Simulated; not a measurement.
## LiLaO2 (P2_1/c): V_O (site 1), q = 0

How does the lattice of LiLaO2 (P2_1/c) respond to V_O (site 1) at charge 0, and which states lie at the filling edge? The model is a cell of 64 host atoms with 1 O taken out.

Program: an electronic-structure code. Level of theory: plane-wave PAW DFT, PBEsol; relaxation and single points of a defect supercell. Results are calculated unless marked as measured.

### 1. The structure

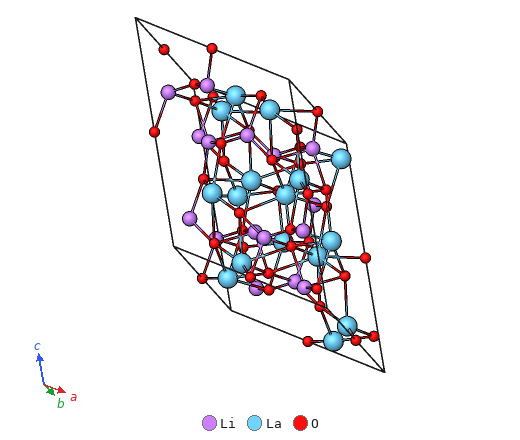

Start, viewed slightly off an axis; lithium purple, lanthanum blue, oxygen red. Bonds to atoms that aren't drawn are left out. Some periodic images of atoms are drawn too.

The cell holds 63 atoms: 16 Li, 16 La and 31 O. Its edges and angles: a = 10.981 Å, b = 9.563 Å, c = 10.981 Å, α = 111.2°, β = 111.8°, γ = 111.1°. It derives from LiLaO2 (space group P2_1/c). Nearest the centre at fractional (0.417, 0.315, 0.529): Li1 at 1.91 Å, Li7 at 1.99 Å, La23 at 2.41 Å, La25 at 2.45 Å, La17 at 2.50 Å, Li12 at 2.87 Å, O40 at 3.02 Å, O42 at 3.11 Å.

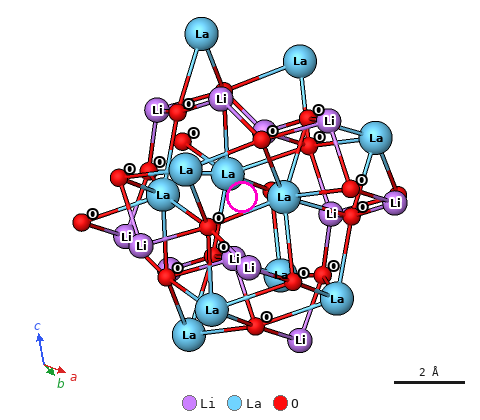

The atoms within 5 Å of the centre. A ring marks the centre wherever it is empty.

Known beforehand: the electronic dielectric constant, (4.50, 4.58, 4.51), and the static one, principal values (19.87, 20.07, 24.42), from a response run on this crystal (DFPT, PBEsol) at that run's own cell.

The cell's shortest repeat is 9.6 Å.

Spin is on, and the cell's moment is fixed at 2 μB.

### 2. Geometry, PBEsol

Each atom starts 0.05 Å or so off its site in a random direction. Forces are taken at one point at (¼, ¼, ¼). The moment is locked at 2 μB to get this spin state; other moments, where tried, are runs of their own.

Contents of q0_M2.relax/input.yaml:

```yaml
crystal:
  lattice:
    - [-7.10172383, 6.15869257, 5.67639954]
    - [4.55785073, -6.15869257, 5.72242795]
    - [7.10172383, 6.15869257, -5.67639954]
  atoms:
    - { symbol: Li, position: [0.33570452, 0.3238903, 0.34722589] }
    - { symbol: Li, position: [0.33570452, 0.8238903, 0.84722589] }
    - { symbol: Li, position: [0.83570452, 0.3238903, 0.84722589] }
    - { symbol: Li, position: [0.83570452, 0.8238903, 0.34722589] }
    - { symbol: Li, position: [0.02333559, 0.4261097, 0.26181421] }
    - { symbol: Li, position: [0.02333559, 0.9261097, 0.76181421] }
    - { symbol: Li, position: [0.52333559, 0.4261097, 0.76181421] }
    - { symbol: Li, position: [0.52333559, 0.9261097, 0.26181421] }
    - { symbol: Li, position: [0.16429548, 0.1761097, 0.65277411] }
    - { symbol: Li, position: [0.16429548, 0.6761097, 0.15277411] }
    - { symbol: Li, position: [0.66429548, 0.1761097, 0.15277411] }
    - { symbol: Li, position: [0.66429548, 0.6761097, 0.65277411] }
    - { symbol: Li, position: [0.47666441, 0.0738903, 0.73818579] }
    - { symbol: Li, position: [0.47666441, 0.5738903, 0.23818579] }
    - { symbol: Li, position: [0.97666441, 0.0738903, 0.23818579] }
    - { symbol: Li, position: [0.97666441, 0.5738903, 0.73818579] }
    - { symbol: La, position: [0.31346854, 0.49787746, 0.61403179] }
    - { symbol: La, position: [0.31346854, 0.99787746, 0.11403179] }
    - { symbol: La, position: [0.81346854, 0.49787746, 0.11403179] }
    - { symbol: La, position: [0.81346854, 0.99787746, 0.61403179] }
    - { symbol: La, position: [0.11615433, 0.25212254, 0.06559107] }
    - { symbol: La, position: [0.11615433, 0.75212254, 0.56559107] }
    - { symbol: La, position: [0.61615433, 0.25212254, 0.56559107] }
    - { symbol: La, position: [0.61615433, 0.75212254, 0.06559107] }
    - { symbol: La, position: [0.18653146, 0.00212254, 0.38596821] }
    - { symbol: La, position: [0.18653146, 0.50212254, 0.88596821] }
    - { symbol: La, position: [0.68653146, 0.00212254, 0.88596821] }
    - { symbol: La, position: [0.68653146, 0.50212254, 0.38596821] }
    - { symbol: La, position: [0.38384567, 0.24787746, 0.93440893] }
    - { symbol: La, position: [0.38384567, 0.74787746, 0.43440893] }
    - { symbol: La, position: [0.88384567, 0.24787746, 0.43440893] }
    - { symbol: La, position: [0.88384567, 0.74787746, 0.93440893] }
    - { symbol: O, position: [0.12729314, 0.05250471, 0.16469353] }
    - { symbol: O, position: [0.12729314, 0.55250471, 0.66469353] }
    - { symbol: O, position: [0.62729314, 0.05250471, 0.66469353] }
    - { symbol: O, position: [0.62729314, 0.55250471, 0.16469353] }
    - { symbol: O, position: [0.11218881, 0.19749529, 0.82478842] }
    - { symbol: O, position: [0.11218881, 0.69749529, 0.32478842] }
    - { symbol: O, position: [0.61218881, 0.19749529, 0.32478842] }
    - { symbol: O, position: [0.61218881, 0.69749529, 0.82478842] }
    - { symbol: O, position: [0.37270686, 0.44749529, 0.83530647] }
    - { symbol: O, position: [0.37270686, 0.94749529, 0.33530647] }
    - { symbol: O, position: [0.87270686, 0.44749529, 0.33530647] }
    - { symbol: O, position: [0.87270686, 0.94749529, 0.83530647] }
    - { symbol: O, position: [0.38781119, 0.30250471, 0.17521158] }
    - { symbol: O, position: [0.38781119, 0.80250471, 0.67521158] }
    - { symbol: O, position: [0.88781119, 0.30250471, 0.67521158] }
    - { symbol: O, position: [0.88781119, 0.80250471, 0.17521158] }
    - { symbol: O, position: [0.08328271, 0.18499896, 0.47130777] }
    - { symbol: O, position: [0.08328271, 0.68499896, 0.97130777] }
    - { symbol: O, position: [0.58328271, 0.18499896, 0.97130777] }
    - { symbol: O, position: [0.58328271, 0.68499896, 0.47130777] }
    - { symbol: O, position: [0.28630881, 0.06500104, 0.64828375] }
    - { symbol: O, position: [0.28630881, 0.56500104, 0.14828375] }
    - { symbol: O, position: [0.78630881, 0.06500104, 0.14828375] }
    - { symbol: O, position: [0.78630881, 0.56500104, 0.64828375] }
    - { symbol: O, position: [0.41671729, 0.31500104, 0.52869223] }
    - { symbol: O, position: [0.41671729, 0.81500104, 0.02869223] }
    - { symbol: O, position: [0.91671729, 0.31500104, 0.02869223] }
    - { symbol: O, position: [0.91671729, 0.81500104, 0.52869223] }
    - { symbol: O, position: [0.21369119, 0.43499896, 0.35171625] }
    - { symbol: O, position: [0.21369119, 0.93499896, 0.85171625] }
    - { symbol: O, position: [0.71369119, 0.43499896, 0.85171625] }
    - { symbol: O, position: [0.71369119, 0.93499896, 0.35171625] }
  supercell: [1, 1, 1]
  defects: [{ vacancy: 56 }]
basis:
  ecutwfc: 420
  xc_grid: 2
hamiltonian:
  xc: pbesol
kpoints:
  mp_grid: { grid: [1, 1, 1], shift: [0.25, 0.25, 0.25] }
magnetization:
  spin_polarized: true
  initial_magnetization: 2
  spin_locking: { lock_magnetization: hard }
scf:
  occupations: { method: fixed }
  max_iter: 100
output:
  forces: true
  charged_corrections:
    epsilon: [4.5, 4.58, 4.51]
    static_epsilon: [[20.94, 0.0, 1.74], [0.0, 19.87, 0.0], [1.74, 0.0, 23.55]]
relax:
  f_tol: 0.02
  max_steps: 80
  random_displacement: { amplitude: 0.05, seed: 8488 }
checkpoint:
  write: "../q0_M2.relax.run"
  compress: false
  write_wavefunctions: true
  write_every: 100000
```

The run is started by

```console
$ dft run input.yaml --threads 4 --pin off --max-ram 7536MiB --backend cpu --events-out ev --progress --plain --runs-dir out
```

Numbers of over 12 decimals in the logs are rounded to 6 here.

Output:

```text
[... repeated set-up lines and file paths are left out, and long positions are rounded to six places ...]
Engine: dft, aarch64-unknown-linux-gnu
Pseudopotentials: kind: paw
Pseudopotential: Li, paw, valence charge 3, recommended cutoff 420 eV (normal), Li.paw
Pseudopotential: La, paw, valence charge 11, recommended cutoff 420 eV (normal), La.paw
Pseudopotential: O, paw, valence charge 6, recommended cutoff 420 eV (normal), O.paw
Functional definition: PBEsol
  exchange = pbesol_x
  correlation = pbesol_c
Crystal: 63 atoms, lattice volume = 819.245 Å³
Basis set: ecut = 420 eV, 16015 PW (Γ), exchange–correlation on 150×128×150 points (8 copies of the dense FFT grid, shifted against one another)
Bands: 269, of which v1, the nominal top of the filled ones, is band 205 counted from 1 (204 counted from 0)
Symmetry: 1 space group operations
k-points: 1
Non-local potential: Li, projectors of the file, l = 0: 3, l = 1: 2, l = 2: 1
Non-local potential: La, projectors of the file, l = 0: 3, l = 1: 2, l = 2: 2, l = 3: 3
Non-local potential: O, projectors of the file, l = 0: 2, l = 1: 2, l = 2: 1
PAW form: soft (Blöchl's): semilocal exchange-correlation on the pseudo side does not see the compensation charge
PAW frozen core: La, regenerated for the run's functional, and the local potential with it (the file was generated under x = pbe(κ = 0.804, μ = 0.219515), c = pbe(β = 0.066725))
PAW frozen core: O, regenerated for the run's functional, and the local potential with it (the file was generated under x = pbe(κ = 0.804, μ = 0.219515), c = pbe(β = 0.066725))
PAW one-centre angular grid: Li, 110 points (default); XC on 64 Gauss nodes
PAW one-centre angular grid: La, 590 points (default); XC on 64 Gauss nodes
PAW one-centre angular grid: O, 110 points (default); XC on 64 Gauss nodes
Initial density: superposition of atomic densities (chi_scale 0.1, normalization cell, long waves kept (reshape's long-wave potential 0.23 eV rms))
Starting moments: Σ|m| = 2 μB on 63 of 63 sites
Initial wavefunctions: pseudopotential atomic-orbital guess
Functional: x = pbesol(κ = 0.804, μ = 0.123457), c = pbesol(β = 0.046)
SCF iter   1: F=—  HF=-119318.007533 eV  |F-HF|=—  |Δ(HF+E_count)|=         —  Δρ=3.77e-2 (↑3.77e-2 ↓3.46e-2)  dr2=4.71e1  dr2_m=2.55e-1  M=2.000 μB ∫|m|=2.057 μB  β_m=0.30  ethr=3.10e-3  ⟨swp⟩=4.0  Hψ=1786  notcnv=0  defer=112
preconditioner: auto → Resta (q_TF=auto, 2.431 Å⁻¹)  ε∞=5.9  [insulator: Δε(μ)=0.190 eV  Ē_g=10.859 eV  n_scr=194 (ndim 8)  ℏωp=24.1 eV  f_vac=0.000  ε∞_Penn≈5.9]
spin=Collinear: Resta preconditioning applied to the charge; magnetization (m = ρ↑ − ρ↓) channel mixes plain (no charge-response kernel on spin).
SCF iter   2: F=—  HF=-119311.180093 eV  |F-HF|=—  |Δ(HF+E_count)|=    6.83e0  Δρ=1.49e-2 (↑1.46e-2 ↓1.49e-2)  dr2=9.23e0  dr2_m=8.49e-2  M=2.000 μB ∫|m|=2.052 μB  β_m=0.36  ethr=3.10e-3  ⟨swp⟩=4.5  Hψ=837  notcnv=0  defer=122
SCF iter   3: F=—  HF=-119310.657913 eV  |F-HF|=—  |Δ(HF+E_count)|=   5.22e-1  Δρ=9.24e-3 (↑8.86e-3 ↓9.24e-3)  dr2=3.75e0  dr2_m=3.13e-2  M=2.000 μB ∫|m|=2.056 μB  β_m=0.64  ethr=2.25e-3  ⟨swp⟩=4.0  Hψ=580  notcnv=0  defer=123
SCF iter   4: F=—  HF=-119310.454496 eV  |F-HF|=—  |Δ(HF+E_count)|=   2.03e-1  Δρ=3.04e-3 (↑3.04e-3 ↓2.68e-3)  dr2=2.77e-1  dr2_m=2.21e-3  M=2.000 μB ∫|m|=2.047 μB  β_m=0.63  ethr=9.16e-4  ⟨swp⟩=6.5  Hψ=1073  notcnv=0  defer=125
SCF iter   5: F=—  HF=-119310.444912 eV  |F-HF|=—  |Δ(HF+E_count)|=   9.58e-3  Δρ=1.28e-3 (↑1.22e-3 ↓1.28e-3)  dr2=5.54e-2  dr2_m=7.16e-4  M=2.000 μB ∫|m|=2.053 μB  β_m=0.71  ethr=6.75e-5  ⟨swp⟩=5.5  Hψ=762  notcnv=0  defer=124
SCF iter   6: F=—  HF=-119310.456557 eV  |F-HF|=—  |Δ(HF+E_count)|=   1.16e-2  Δρ=6.53e-4 (↑6.13e-4 ↓6.53e-4)  dr2=1.30e-2  dr2_m=7.33e-5  M=2.000 μB ∫|m|=2.058 μB  β_m=0.68  ethr=1.35e-5  ⟨swp⟩=6.5  Hψ=799  notcnv=0  defer=124
SCF iter   7: F=—  HF=-119310.456916 eV  |F-HF|=—  |Δ(HF+E_count)|=   3.59e-4  Δρ=1.86e-4 (↑1.86e-4 ↓1.72e-4)  dr2=1.17e-3  dr2_m=1.02e-5  M=2.000 μB ∫|m|=2.062 μB  β_m=0.82  ethr=3.16e-6  ⟨swp⟩=3.0  Hψ=697  notcnv=0  defer=124
SCF iter   8: F=—  HF=-119310.457378 eV  |F-HF|=—  |Δ(HF+E_count)|=   4.62e-4  Δρ=8.13e-5 (↑8.13e-5 ↓7.65e-5)  dr2=2.08e-4  dr2_m=1.29e-6  M=2.000 μB ∫|m|=2.062 μB  β_m=0.83  ethr=2.86e-7  ⟨swp⟩=3.0  Hψ=840  notcnv=0  defer=124
SCF iter   9: F=—  HF=-119310.457395 eV  |F-HF|=—  |Δ(HF+E_count)|=   1.70e-5  Δρ=5.75e-5 (↑5.75e-5 ↓5.73e-5)  dr2=9.73e-5  dr2_m=1.42e-7  M=2.000 μB ∫|m|=2.062 μB  β_m=0.71  ethr=5.07e-8  ⟨swp⟩=2.0  Hψ=764  notcnv=0  defer=124
SCF iter  10: F=-119310.457380 eV  HF=-119310.457381 eV  |F-HF|=1.17e-6  |Δ(HF+E_count)|=   1.40e-5  Δρ=1.26e-5 (↑1.20e-5 ↓1.26e-5)  dr2=6.13e-6  dr2_m=3.95e-8  M=2.000 μB ∫|m|=2.062 μB  ethr=2.44e-9  ⟨swp⟩=3.0  Hψ=1723  notcnv=0
SCF 1 converged in 10 iterations: F = -119310.457380 eV  dr2 = 6.13e-6
  greatest PAW one-centre occupation: 1.000 electrons in one spin orbital (limit 2), on the Li atom at site 12 (counted from 0), in its partial waves of l = 0
relax step   1: F+E_penalty+E_count = -119310.45737971 eV  Δ(F+E_penalty+E_count) = +0.000e0 eV  max|allowed force component| = 1.181e0 eV/Å  Δτ_max = 0.0000 Å  (10 SCF iters, dr2 threshold 1.00e-5 eV, accepted)
[... the SCF cycles and remarks between the steps are left out from here to the last step ...]
relax step   2: F+E_penalty+E_count = -119310.85873329 eV  Δ(F+E_penalty+E_count) = -4.014e-1 eV  max|allowed force component| = 1.366e0 eV/Å  Δτ_max = 0.1945 Å  (8 SCF iters, dr2 threshold 8.71e-5 eV, accepted)
relax step   3: F+E_penalty+E_count = -119311.22733450 eV  Δ(F+E_penalty+E_count) = -3.686e-1 eV  max|allowed force component| = 7.355e-1 eV/Å  Δτ_max = 0.2000 Å  (7 SCF iters, dr2 threshold 1.00e-4 eV, accepted)
relax step   4: F+E_penalty+E_count = -119311.48798863 eV  Δ(F+E_penalty+E_count) = -2.607e-1 eV  max|allowed force component| = 9.824e-2 eV/Å  Δτ_max = 0.1020 Å  (5 SCF iters, dr2 threshold 1.00e-4 eV, accepted)
relax step   5: F+E_penalty+E_count = -119311.50002064 eV  Δ(F+E_penalty+E_count) = -1.203e-2 eV  max|allowed force component| = 6.171e-2 eV/Å  Δτ_max = 0.0138 Å  (6 SCF iters, dr2 threshold 6.03e-7 eV, accepted)
relax step   6: F+E_penalty+E_count = -119311.49783996 eV  Δ(F+E_penalty+E_count) = +2.181e-3 eV  max|allowed force component| = 1.007e-1 eV/Å  Δτ_max = 0.1819 Å  (9 SCF iters, rejected (line search))
relax step   7: F+E_penalty+E_count = -119311.51144097 eV  Δ(F+E_penalty+E_count) = -1.142e-2 eV  max|allowed force component| = 2.593e-2 eV/Å  Δτ_max = 0.0896 Å  (8 SCF iters, accepted)
relax step   8: F+E_penalty+E_count = -119311.51676415 eV  Δ(F+E_penalty+E_count) = -5.323e-3 eV  max|allowed force component| = 3.837e-2 eV/Å  Δτ_max = 0.1000 Å  (9 SCF iters, accepted)
relax step   9: F+E_penalty+E_count = -119311.53085967 eV  Δ(F+E_penalty+E_count) = -1.410e-2 eV  max|allowed force component| = 9.716e-2 eV/Å  Δτ_max = 0.1463 Å  (9 SCF iters, accepted)
relax step  10: F+E_penalty+E_count = -119311.55602528 eV  Δ(F+E_penalty+E_count) = -2.517e-2 eV  max|allowed force component| = 1.073e-1 eV/Å  Δτ_max = 0.1958 Å  (7 SCF iters, dr2 threshold 9.44e-6 eV, accepted)
relax step  11: F+E_penalty+E_count = -119311.54842813 eV  Δ(F+E_penalty+E_count) = +7.597e-3 eV  max|allowed force component| = 3.207e-1 eV/Å  Δτ_max = 0.1953 Å  (7 SCF iters, dr2 threshold 1.15e-5 eV, rejected (line search))
relax step  12: F+E_penalty+E_count = -119311.57018798 eV  Δ(F+E_penalty+E_count) = -1.416e-2 eV  max|allowed force component| = 6.449e-2 eV/Å  Δτ_max = 0.0977 Å  (8 SCF iters, accepted)
relax step  13: F+E_penalty+E_count = -119311.57387406 eV  Δ(F+E_penalty+E_count) = -3.686e-3 eV  max|allowed force component| = 3.652e-2 eV/Å  Δτ_max = 0.0239 Å  (6 SCF iters, dr2 threshold 1.50e-6 eV, accepted)
relax step  14: F+E_penalty+E_count = -119311.57488949 eV  Δ(F+E_penalty+E_count) = -1.015e-3 eV  max|allowed force component| = 1.745e-2 eV/Å  Δτ_max = 0.0121 Å  (6 SCF iters, dr2 threshold 4.28e-7 eV, accepted)
iter 1 solved again at ethr=4.88e-11 eV; its pass at ethr=3.10e-3 eV (dr2=2.00e-7 eV) is discarded
SCF iter   1: F=—  HF=-119311.574890 eV  |F-HF|=—  |Δ(HF+E_count)|=         —  Δρ=2.61e-6 (↑2.59e-6 ↓2.61e-6)  dr2=2.00e-7  dr2_m=8.73e-10  M=2.000 μB ∫|m|=2.063 μB  β_m=0.30  ethr=4.88e-11  ⟨swp⟩=1.0  Hψ=1224  notcnv=0  defer=112
iter 2 did not close the SCF: its close was put off for a magnetic moment that had not settled (scf_convergence_deferred on its scf_iter line)
SCF iter   2: F=-119311.574890 eV  HF=-119311.574890 eV  |F-HF|=1.33e-8  |Δ(HF+E_count)|=   1.35e-8  Δρ=1.20e-6 (↑1.14e-6 ↓1.20e-6)  dr2=4.85e-8  dr2_m=4.98e-10  M=2.000 μB ∫|m|=2.063 μB  β_m=0.39  ethr=2.44e-11  ⟨swp⟩=2.5  Hψ=1471  notcnv=0
SCF iter   3: F=-119311.574890 eV  HF=-119311.574890 eV  |F-HF|=7.65e-9  |Δ(HF+E_count)|=   1.37e-8  Δρ=7.16e-7 (↑6.71e-7 ↓7.16e-7)  dr2=2.09e-8  dr2_m=1.71e-10  M=2.000 μB ∫|m|=2.063 μB  ethr=1.18e-11  ⟨swp⟩=2.0  Hψ=1080  notcnv=0
SCF 15 converged in 3 iterations: F = -119311.574890 eV  dr2 = 2.09e-8
relax step  15: F+E_penalty+E_count = -119311.57488959 eV  Δ(F+E_penalty+E_count) = -1.062e-7 eV  max|allowed force component| = 1.746e-2 eV/Å  Δτ_max = 0.0000 Å  (3 SCF iters, accepted)
NSCF: frozen V_eff on 1 k-points
the band table was solved once a step of the walk had ended and its energy, with any forces and stress, was formed, with the checks that follow a solve (2722 applications of the Hamiltonian). They found nothing against the state; [...]
SCF converged after 3 iterations
Magnetization: 2.0000 μB (206.0000 up, 204.0000 down)
Absolute magnetization: 2.0665 μB (∫|ρ↑−ρ↓|, with the PAW one-centre terms)
Spin contamination: 0.0036 ħ² per cell (⟨S²⟩ above its minimum at these occupations)
Per-site moments (μB) at R_I (Å): [(0.025170, 0.803921), (7.702248111385257e-5, 0.780403), (0.000977596, 0.786754), [... 60 left out ...]
Free energy (F): -119311.574890 eV
Harris-Foulkes:  -119311.574890 eV  (|F-HF|=7.65e-9)
Internal energy: -119311.574890 eV  (E = F + TS)
E sigma→0 (E₀):  -119311.574890 eV
Fermi energy:    11.863996 (↑ 11.863996, ↓ 8.450311) eV
--- Per-component energies (eV) ---
  E_band       = -1311.382532
  E_kinetic    = 8898.841888
  E_local      = -16271.410685  (includes V_loc(G=0)·N_el)
  E_nonlocal   = 2537.811413
  E_hartree    = 5700.528881
  E_xc         = -4686.532452
  E_vxc        = -5533.397760  (∫ρ·V_xc dr)
  E_paw        = -90304.222198  (= ΣΔE_a)
  E_vpaw       = -2344.361601  (= ΣTr[D̂ρ^β])
  E_aug_tail   = 0.074996  (compensation charges beyond the density's cutoff)
  E_ewald      = -25190.472808
  E_core_change = 3.806076  (= ΣΔE_core)
  E_smearing   = -0.000000  (= −TS)
  E_closure    = -0.000000  (closes the sum)
  Σ components = -119311.574890   (vs F -119311.574890, Δ=0.00e0)
--- Forces (eV/Å), atoms counted from 1 ---
  atom   1  Li     0.00586682     0.00831785    -0.00085387
  atom   2  Li     0.00072637    -0.00157421     0.00255921
  [... 4 atoms left out ...]
  atom   7  Li    -0.00013614    -0.00548482    -0.00136940
  [... 4 atoms left out ...]
  atom  12  Li    -0.00063058     0.00171839    -0.00341382
  [... 4 atoms left out ...]
  atom  17  La    -0.00573100     0.00005107     0.00376094
  [... 5 atoms left out ...]
  atom  23  La    -0.00812614     0.00983620     0.00186731
  [... 1 atom left out ...]
  atom  25  La     0.00758862     0.00319717    -0.00556544
  [... 7 atoms left out ...]
  atom  33  O     -0.00431745     0.00213861    -0.00360399
  [... 6 atoms left out ...]
  atom  40  O     -0.00677135     0.00032148     0.00073420
  [... 1 atom left out ...]
  atom  42  O      0.00479742    -0.00643532     0.00097467
  [... 6 atoms left out ...]
  atom  49  O      0.00038063     0.00002369     0.00200481
  [... 14 atoms left out ...]
  max |Σ_I F_I| component: 2.36e-5 eV/Å
--- Band table (eV) ---
  k-point 0 ↑: bands = ["-34.1686", "-34.1023", "-34.0755", "-34.0596", [... 261 left out ...] "13.9471", "13.9561", "13.9626", "13.9694"]
  k-point 0 ↓: bands = ["-34.1190", "-34.0998", "-34.0582", "-34.0562", [... 261 left out ...] "13.9688", "13.9700", "13.9823", "13.9919"]
--- Relaxed structure (15 steps of the walk, 13 accepted, 0 SCFs on fresh bases) ---
  F+E_penalty+E_count = -119311.57488959 eV   max|allowed force component| = 1.746e-2 eV/Å
  atoms:
    - { symbol: Li, position: [0.390113, 0.412528, 0.362596] }
    - { symbol: Li, position: [0.333909, 0.826634, 0.851754] }
    [... 4 atoms left out ...]
    - { symbol: Li, position: [0.525016, 0.428687, 0.779495] }
    [... 4 atoms left out ...]
    - { symbol: Li, position: [0.671903, 0.683066, 0.655311] }
    [... 4 atoms left out ...]
    - { symbol: La, position: [0.311532, 0.503650, 0.615822] }
    [... 5 atoms left out ...]
    - { symbol: La, position: [0.622286, 0.254927, 0.566416] }
    [... 1 atom left out ...]
    - { symbol: La, position: [0.180850, -0.004107, 0.380284] }
    [... 7 atoms left out ...]
    - { symbol: O, position: [0.114384, 0.040260, 0.155197] }
    [... 6 atoms left out ...]
    - { symbol: O, position: [0.604762, 0.685971, 0.816530] }
    [... 1 atom left out ...]
    - { symbol: O, position: [0.373618, 0.953061, 0.338451] }
    [... 6 atoms left out ...]
    - { symbol: O, position: [0.088502, 0.188025, 0.468740] }
    [... 14 atoms left out ...]
```

Elapsed: 4.4 min, on 4 threads of Arm Neoverse V2, shared host; peak memory 2.7 GiB; 17 min of CPU time.

[end of part 1 of 2]

[Logs are printed without paths, hosts, clocks, repeated set-up lines and the standing remarks that a program may print on its own settings, such as how far it seeks lower states.]

[Hosts, paths, dates, database ids (printed as entryN), source tags and the programs' standing remarks are cut or masked in the printed files.]

[A defect's name tells the site on which it was built; relaxed atoms can leave that site.]

[For some hosts the program warned that the k-mesh of the response run may be too coarse for force constants and the static dielectric constant; such warnings are not shown here.]
